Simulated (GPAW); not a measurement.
# Bands of BAs along high-symmetry lines

BAs (space group F4̄3m, No. 216), a = 4.777 Å. These bands were calculated in GPAW with the PBE functional (a plane-wave cutoff of 500 eV and 14 × 14 × 14 k-points). Zero is the top of the valence band.

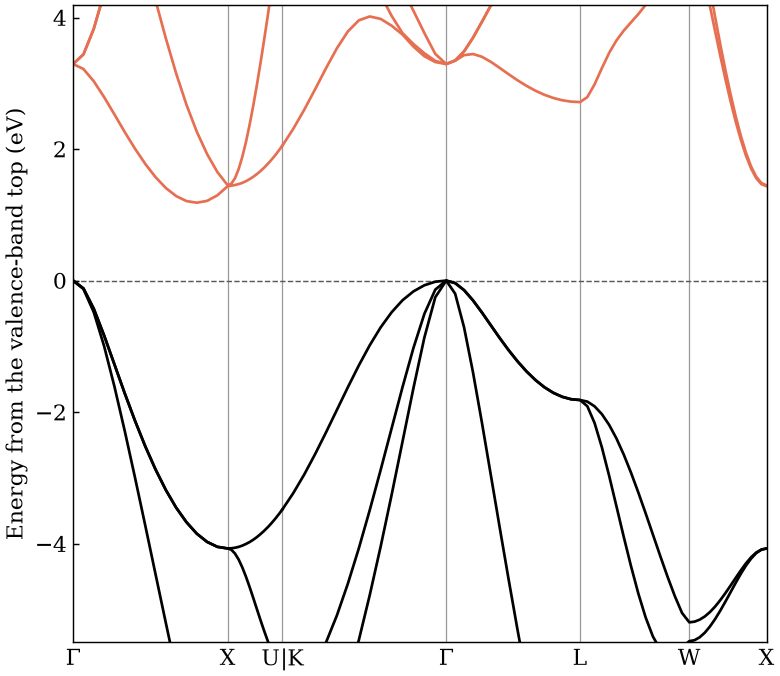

Along this path the valence-band top lies at Γ and the conduction-band bottom between X and Γ (about 20 % of the way from X). The gap between them is 1.18 eV and indirect; the smallest vertical gap is 3.29 eV, at Γ. Gaps from PBE tend to fall short of measured ones, often by a third or more. Spin–orbit coupling isn't included.

Cost of the run (GPAW, SCF and bands, PBE, BAs, 2 atoms, k-mesh 14×14×14, cutoff 500 eV, dense mesh 20×20×20): 17 s of wall time on 4 MPI ranks of Intel Xeon at 2.60GHz (Ice Lake), shared host.
